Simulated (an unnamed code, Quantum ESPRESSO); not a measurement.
# BeSe (F-43m): a worked LO-TO splitting

Aim: work out the LO frequency and the static dielectric constant of BeSe (F-43m) from one linear-response run, then check them.

Program: Quantum ESPRESSO 7.5. Level of theory: DFT LDA, scalar-relativistic, plane waves, GBRV ultrasoft pseudopotentials. Results are calculated unless marked as measured.

The database entry behind the starting cell differs from later determinations by our own check (about 1.3 % short), so it need not match the best structure at ambient conditions.

**1. The relaxed structure**

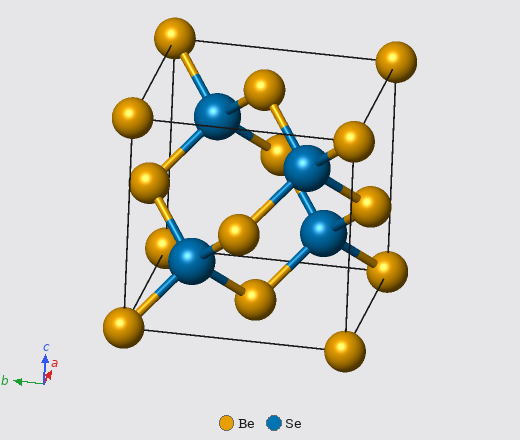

The starting structure, seen from a free direction (beryllium orange, selenium blue). This picture shows the conventional cell, with its axes. Bonds to atoms that aren't drawn are left out. Some periodic images of atoms are drawn too.

This is the cell after its relaxation at this level of theory, not the database cell from which that began.

**2. What the response run gave**

A linear-response run on the relaxed cell, with the response to an electric field; only its zone-centre results are used. Cutoff 45 Ry, k mesh 8×8×8.

The log of the run:

```text
[banners, grids, parts of the stress and lines that vanish by symmetry left out]
Program PHONON v.7.5
     Reading xml data from directory:

[...]
Exchange-correlation= PZ
                           (   1   1   0   0   0   0   0)
[...]
(   8 q-points):
[...]
kinetic-energy cut-off    =      45.0000  Ry
     charge density cut-off    =     270.0000  Ry
     convergence threshold     =      1.0E-18
[...]
Exchange-correlation= PZ
                           (   1   1   0   0   0   0   0)
[...]
q = (   0.0000000   0.0000000   0.0000000 )
     25 Sym.Ops. (with q -> -q+G )
     G cutoff =  631.4108  (  16529 G-vectors)     FFT grid: ( 36, 36, 36)
     G cutoff =  420.9406  (   9185 G-vectors)  smooth grid: ( 30, 30, 30)
     number of k points=    29
[...]
Mode symmetry, T_d (-43m)  point group:
[...]
Dielectric constant
[...]
End of electric fields calculation
          Dielectric constant in cartesian axis
          (       6.196418662      -0.000000000      -0.000000000 )
          (      -0.000000000       6.196418662       0.000000000 )
          (      -0.000000000      -0.000000000       6.196418662 )
          Effective charges (d Force / dE) in cartesian axis without acoustic sum rule applied (asr)
           atom    1  Be    Mean Z*:        1.49160
      Ex  (        1.49160       -0.00000       -0.00000 )
      Ey  (       -0.00000        1.49160        0.00000 )
      Ez  (       -0.00000        0.00000        1.49160 )
           atom    2  Se    Mean Z*:       -1.49415
      Ex  (       -1.49415       -0.00000        0.00000 )
      Ey  (       -0.00000       -1.49415        0.00000 )
      Ez  (        0.00000        0.00000       -1.49415 )
          Effective charges Sum: Mean:       -0.00255
[...]
Effective charges (d Force / dE) in cartesian axis with asr applied:
           atom    1  Be    Mean Z*:        1.49288
[...]
atom    2  Se    Mean Z*:       -1.49288
[...]
Representation #   1 modes #   1   2   3
[...]
End of self-consistent calculation
     Convergence has been achieved
     Representation #   2 modes #   4   5   6
[...]
End of self-consistent calculation
     Convergence has been achieved
[...]
Dielectric constant in cartesian axis
          (       6.196418662      -0.000000000      -0.000000000 )
          (      -0.000000000       6.196418662       0.000000000 )
          (      -0.000000000      -0.000000000       6.196418662 )
          Effective charges (d Force / dE) in cartesian axis without acoustic sum rule applied (asr)
[...]
Mode symmetry, C_s (m)     point group:
[...]
q = (    0.750000000  -0.250000000   0.750000000 )
[...]
Mode symmetry, C_s (m)     point group:
     freq (   1-   1) =        125.0  [cm-1]   --> A''
     freq (   2-   2) =        159.2  [cm-1]   --> A'
     freq (   3-   3) =        204.5  [cm-1]   --> A'
     freq (   4-   4) =        491.7  [cm-1]   --> A''
     freq (   5-   5) =        499.1  [cm-1]   --> A'
     freq (   6-   6) =        573.6  [cm-1]   --> A'
[...]
Mode symmetry, C_s (m)     point group:
[...]
q = (    0.500000000   0.000000000   0.500000000 )
[...]
Mode symmetry, C_s (m)     point group:
     freq (   1-   1) =        111.4  [cm-1]   --> A''
     freq (   2-   2) =        157.3  [cm-1]   --> A'
     freq (   3-   3) =        189.6  [cm-1]   --> A'
     freq (   4-   4) =        502.7  [cm-1]   --> A''
     freq (   5-   5) =        511.0  [cm-1]   --> A'
     freq (   6-   6) =        552.3  [cm-1]   --> A'
[...]
Mode symmetry, D_2d (-42m) point group:
[...]
Representation #   3 modes #   3   4
[...]
Convergence has been achieved
     Representation #   4 modes #   5   6
[...]
Convergence has been achieved
[...]
q = (    0.000000000  -1.000000000   0.000000000 )
[...]
freq (    5) =      14.399543 [THz] =     480.317052 [cm-1]
     freq (    6) =      18.659000 [THz] =     622.397252 [cm-1]
[...]
Mode symmetry, D_2d (-42m) point group:
     freq (   1-   2) =        138.4  [cm-1]   --> E    X_5  W_3
     freq (   3-   3) =        223.3  [cm-1]   --> A_1  X_1  W_1
     freq (   4-   5) =        480.3  [cm-1]   --> E    X_5  W_3
     freq (   6-   6) =        622.4  [cm-1]   --> B_2  X_3  W_2
[...]
Mode symmetry, S_4 (-4)    point group:
[...]
Convergence has been achieved
[...]
Convergence has been achieved
[...]
Convergence has been achieved
[...]
Convergence has been achieved
     Representation #   5 mode #   5
[...]
End of self-consistent calculation
     Convergence has been achieved
     Representation #   6 mode #   6
[...]
End of self-consistent calculation
     Convergence has been achieved
[...]
q = (   -0.500000000  -1.000000000   0.000000000 )
[...]
freq (    1) =       4.889147 [THz] =     163.084382 [cm-1]
     freq (    2) =       5.218942 [THz] =     174.085157 [cm-1]
     freq (    3) =       5.937760 [THz] =     198.062363 [cm-1]
     freq (    4) =      14.428563 [THz] =     481.285067 [cm-1]
     freq (    5) =      15.488052 [THz] =     516.625817 [cm-1]
     freq (    6) =      16.321113 [THz] =     544.413740 [cm-1]
[...]
Mode symmetry, S_4 (-4)    point group:
     freq (   1-   1) =        163.1  [cm-1]   --> E*   W_2
     freq (   2-   2) =        174.1  [cm-1]   --> B    W_3
     freq (   3-   3) =        198.1  [cm-1]   --> A    W_1
     freq (   4-   4) =        481.3  [cm-1]   --> B    W_3
     freq (   5-   5) =        516.6  [cm-1]   --> E*   W_2
     freq (   6-   6) =        544.4  [cm-1]   --> E    W_4

   JOB DONE.
```

| quantity | value |
| --- | --- |
| cell volume Ω (Å³) | 32.863 |
| mass of Be (u) | 9.012 |
| mass of Se (u) | 78.971 |
| Born charge of Be, raw (e) | 1.492 |
| Born charge of Se, raw (e) | -1.494 |
| ε∞ | 6.196 |
| ω(TO) after the sum rule (cm⁻¹) | 523.0 |

**3. The calculation**

The charges must sum to zero over the cell; taking off their mean, -0.001 e, leaves Z* = 1.493 e on Be. In the polar mode Be moves against Se, so the reduced mass is μ = 9.01 × 78.97 / 87.98 = 8.089 u.

A longitudinal wave builds up a field that adds to the restoring force: ω(LO)² = ω(TO)² + 4π Z*² / (μ Ω ε∞), in Hartree atomic units. With μ = 14745 electron masses and Ω = 221.77 bohr³ the second term is 1.3822e-06 Ha², or 66579 cm⁻² (1 Ha = 219474.6 cm⁻¹).

So ω(LO) = √(273539 + 66579) = 583.2 cm⁻¹, and by the Lyddane-Sachs-Teller relation ε₀ = ε∞ (ω(LO)/ω(TO))² = 7.70.

**4. Check against the program**

The analysis program adds the same non-analytic term to the full matrix, here for q along (1 0 0).

The log of the run:

```text
[banner, memory and clock lines left out]
Program DYNMAT v.7.5

     Reading Dynamical Matrix from file x.dyn1
     ...Force constants read
     ...epsilon and Z* read

     Polarizability (A^3 units)
     multiply by 0.366014 for Clausius-Mossotti correction
        13.589381   -0.000000   -0.000000
        -0.000000   13.589381   -0.000000
        -0.000000    0.000000   13.589381

     IR activities are in (D/A)^2/amu units

# mode   [cm-1]    [THz]      IR
    1     -0.00   -0.0000    0.0000
    2     -0.00   -0.0000    0.0000
    3      0.00    0.0000    0.0000
    4    523.01   15.6795    6.3565
    5    523.01   15.6795    6.3565
    6    583.20   17.4838    6.3565
```

ε₀ comes from the program's run without a direction of q.

| quantity | by hand | program |
| --- | --- | --- |
| ω(LO) (cm⁻¹) | 583.2 | 583.2 |
| ε₀ | 7.70 | 7.70 |

**5. What came out**

```yaml
to_mode: 523.0 cm⁻¹
lo_mode: 583.2 cm⁻¹
static_dielectric_constant: 7.705
```

The LO mode of BeSe (F-43m) lies at 583 cm⁻¹, 60 cm⁻¹ above the TO mode; the formula meets the program within 0.1 cm⁻¹, as it must for a cubic crystal with one polar mode. ω(LO)² − ω(TO)² goes with Z*²/ε∞: an error of 5 % in ε∞ would move the LO mode by 2.7 cm⁻¹, and semilocal functionals tend to overestimate ε∞. These are harmonic values at zero temperature, at the volume of this functional, for the structure held cubic; stability elsewhere in the zone is no part of this calculation.

Wall times in the study that this comes from, which may hold more runs than are used here (LDA, BeSe, 2 atoms, k-mesh 8×8×8, cutoff 45 Ry), on shared hosts:

| program | run | q-mesh | hardware | runs | wall time |
| --- | --- | --- | --- | --- | --- |
| Quantum ESPRESSO's pw.x | SCF | – | 2 MPI ranks of Arm Neoverse N1 | 1 | 13 s |
| Quantum ESPRESSO's ph.x | phonons by linear response | 4×4×4 | 2 MPI ranks of Arm Neoverse N1 | 1 | 57 min |
| Quantum ESPRESSO's dynmat.x | zone-centre modes, IR and Raman | – | 1 thread of Arm Neoverse N1 | 2 | 0.48 s each |

Each time is that of one step. Some steps read the files of earlier runs, which need not all be listed here.

[Host names and launcher messages were left out of these logs when they were recorded.]

[Logs are printed without paths, hosts, clocks, repeated set-up lines and the standing remarks that a program may print on its own settings, such as how far it seeks lower states.]

[Hosts, paths, dates, database ids (printed as entryN), source tags and the programs' standing remarks are cut or masked in the printed files.]
